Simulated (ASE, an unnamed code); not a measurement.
# Pnnm (COD entry) AlH3, size series (1440 atoms): support functions against a reference, part 2 of 2

Wanted: errors and times of a linear-scaling basis for Pnnm (COD entry) AlH3, size series (1440 atoms). A setting counts as converged where the r.m.s. difference of forces stays under 1 % of the r.m.s. force.

unnamed code; Kohn-Sham DFT, PBE, PAW (set soft_2), plane waves.

The cell: 360 Al and 1080 H. Sampling is at Γ alone, for a cell whose shortest periodic width is 22 Å.

So far. Step 3 (Support functions medium): Forces differ from the reference by 0.74 meV/Å r.m.s., 0.20 % of their size, well within a tolerance of 1 %; the energy by -1.8 meV/atom. Step 4 (Truncated density matrix): Forces differ from the reference by 0.76 meV/Å r.m.s., 0.21 % of their size, well within a tolerance of 1 %; the energy by -1.8 meV/atom.

## Step 6: What the reference run shows (continued)

Density of states as counts of states in windows of 1 eV (from the Fermi level), total and some projections:

```
from (eV)  to (eV)  total    H s   Al p  Al s
      -10       -9    0.0    0.0    0.0   0.0
       -9       -8   64.8   33.7    7.4  22.6
       -8       -7  175.1   83.2   32.7  56.7
       -7       -6  135.1   65.5   33.1  34.9
       -6       -5  189.0   93.6   50.1  43.2
       -5       -4  173.1   89.5   51.8  29.8
       -4       -3  350.2  185.1  147.9  13.0
       -3       -2  382.5  231.6  136.3  11.1
       -2       -1  351.0  244.2   87.8  15.3
       -1        0  324.0  265.8   46.3   7.0
        0        1   14.9   13.7    0.7   0.1
        1        3    0.0    0.0    0.0   0.0
        3        4  166.5   20.9   46.0  90.2
        4        5  252.4   28.4   92.9  94.8
```

With fixed occupations the program's Fermi level is the highest filled level; weight inside the gap is the broadening of levels at its edges.

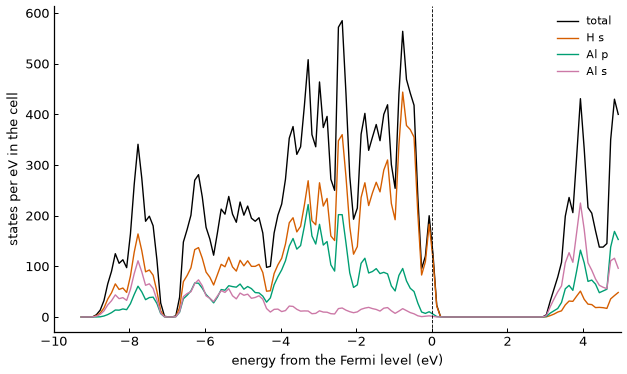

Total and projected density of states, with the broadening of the input.

Not all projections were asked for or kept, so they needn't add up to the total.

The levels nearest the highest filled one (over half full), pooled over k-points and spins:

| level less the highest filled one (eV) | occupation |
| --- | --- |
| -0.0039 | 2 |
| -0.0039 | 2 |
| 0 | 2 |
| 0 | 2 |
| 0 | 2 |
| 0 | 2 |
| 3.19 | 0 |
| 3.19 | 0 |
| 3.19 | 0 |
| 3.19 | 0 |
| 3.33 | 0 |
| 3.33 | 0 |

Mean Löwdin charges: Al +0.70, H -0.21 e (they miss 1.2 % of the electrons, so they add up to more than the cell's charge). The largest share in the top eV of filled states is H s (84 % of the projected weight), and in the lowest eV of empty states Al s (57 % of the projected weight).

## Step 7: Distances and neighbours

These statistics describe the geometry on which the runs were made.

Density 1.31 g/cm³, 9.523 Å³ an atom.

Pair distribution functions g(r), in bins of 0.2 Å:

```csv
r (Å),total,H-H,H-Al,Al-Al
1.60,1.35,0.00,3.60,0.00
1.80,2.43,0.00,6.50,0.00
2.00,0.00,0.00,0.00,0.00
2.20,0.67,1.19,0.00,0.00
2.40,1.94,3.46,0.00,0.00
2.60,1.25,2.06,0.00,1.47
2.80,0.33,0.58,0.00,0.00
3.00,0.83,0.99,0.71,0.00
3.20,0.49,0.00,0.65,4.01
3.40,0.60,0.40,0.56,2.64
3.60,1.12,0.81,1.77,0.00
3.80,2.03,1.72,2.82,0.00
4.00,1.43,1.41,1.71,0.00
4.20,0.46,0.31,0.76,0.00
4.40,0.80,1.19,0.35,0.00
4.60,1.41,1.78,0.31,4.71
4.80,0.89,0.53,1.58,0.00
5.00,0.46,0.54,0.27,0.83
5.20,1.19,1.44,0.75,1.51
5.40,1.26,1.50,0.71,2.45
5.60,0.66,0.46,1.08,0.00
5.80,1.15,1.07,1.20,1.51
6.00,1.29,0.62,2.52,0.00
6.20,1.08,1.56,0.53,0.00
6.40,0.83,0.82,0.74,1.51
6.60,0.87,1.06,0.62,0.69
6.80,1.00,0.68,1.30,1.98
7.00,1.17,1.21,1.30,0.00
```

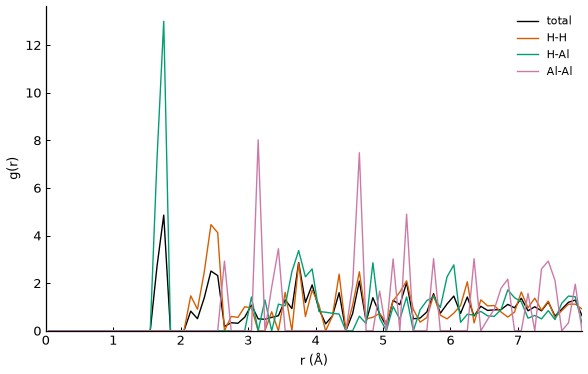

Pair distribution functions.

Bonds by pair of elements; cutoffs follow the first minimum of g(r), held within bounds set by covalent radii, and pairs that aren't listed don't count as bonded:

```
pair A-B  cutoff (Å)  bonds  mean length (Å)  spread (Å)  shortest (Å)  B about A  A about B
    H-Al        2.17   2160             1.74       0.053          1.67          2          6
```

How many atoms have how many bonded neighbours:

```
element  mean     2    6
     Al     6     0  360
      H     2  1080    0
```

First main peaks of g(r), for some of the pairs, lie near 2.47 Å (H-H) and 1.73 Å (H-Al). By these cutoffs all Al atoms have 6 and all H atoms have 2 bonded neighbours.

Local excerpt of 11 atoms (numbers count through the whole input) about H17, which bears the longest force; x, y, z are measured from there.

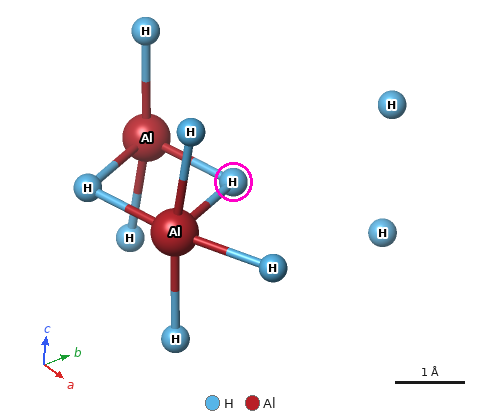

The atoms of the table, within 2.6 Å (arrows a, b, c point along x, y, z); some may hide others; the central atom is ringed.

```
  atom      x      y      z  distance (Å)  bonds  Löwdin charge (e)     Fx     Fy  Fz (eV/Å)
   H17   0.00   0.00   0.00          0.00      2              -0.19   0.06   0.75       0.00
Al1155  -1.65  -0.33   0.00          1.68      6               0.70  -0.59  -0.06       0.00
 Al196   0.64  -1.58   0.00          1.71      6               0.70   0.59   0.06       0.00
 H1362  -1.01  -1.92   0.00          2.16      2              -0.19  -0.06  -0.75       0.00
    H8   2.19  -0.96   0.00          2.39      2              -0.26   0.00   0.00       0.00
  H202   0.78  -1.53   1.78          2.47      2              -0.19  -0.59   0.17      -0.25
  H277   0.78  -1.53  -1.78          2.47      2              -0.19  -0.59   0.17       0.25
 H1161  -1.78  -0.39   1.78          2.55      2              -0.19   0.59  -0.17      -0.25
 H1238  -1.78  -0.39  -1.78          2.55      2              -0.19   0.59  -0.17       0.25
   H12   0.91   2.15   1.10          2.58      2              -0.19   0.59   0.17       0.25
   H87   0.91   2.15  -1.10          2.58      2              -0.19   0.59   0.17      -0.25
```

The column of bonds counts only the pairs H-Al within 2.17 Å; other neighbours, such as metal atoms beside each other in a compound, aren't counted, and periodic images can show an atom twice.

## Step 8: Summary of results

```
free energy per atom                             : -146.2421 eV/atom
density                                          : 1.308 g/cm³
pressure                                         : 0.1866 GPa
r.m.s. force component                           : 0.3615 eV/Å
gap (highest filled to lowest empty level) : 3.191 eV
wall time of the 3 DFT runs                      : 33 s
```

**Reading.** Against plane waves at 420 eV, the forces differ by 0.74 meV/Å (0.20 %) with support functions medium. Differences between support functions and plane waves include what basis error the plane-wave run still has.

Between filled and empty levels lie 3.19 eV (at Γ alone); a semilocal functional tends to put such gaps too low. By these cutoffs all Al atoms have 6 and all H atoms have 2 bonded neighbours.

What to keep in mind: The geometry starts from published positions and isn't relaxed at this level: its force components are 0.36 eV/Å r.m.s. The stress is far from hydrostatic: its diagonal is -1.1, 4.2, -2.5 GPa, compression counted positive.

Run times and hardware (unnamed code, AlH3, 1440 atoms, k-mesh 1×1×1, cutoff 420 eV), all on 1 × NVIDIA GB200 with 32 threads of Arm Neoverse V2, shared host:

| run | level | runs | wall time |
| --- | --- | --- | --- |
| SCF and DOS | PBE | 1 | 18 s |
| SCF | PBE, medium-accuracy support functions | 2 | 6.9 to 7.9 s each |

[Logs are printed without paths, hosts, clocks, repeated set-up lines and the standing remarks that a program may print on its own settings, such as how far it seeks lower states.]

[Hosts, paths, dates, database ids (printed as entryN), source tags and the programs' standing remarks are cut or masked in the printed files.]
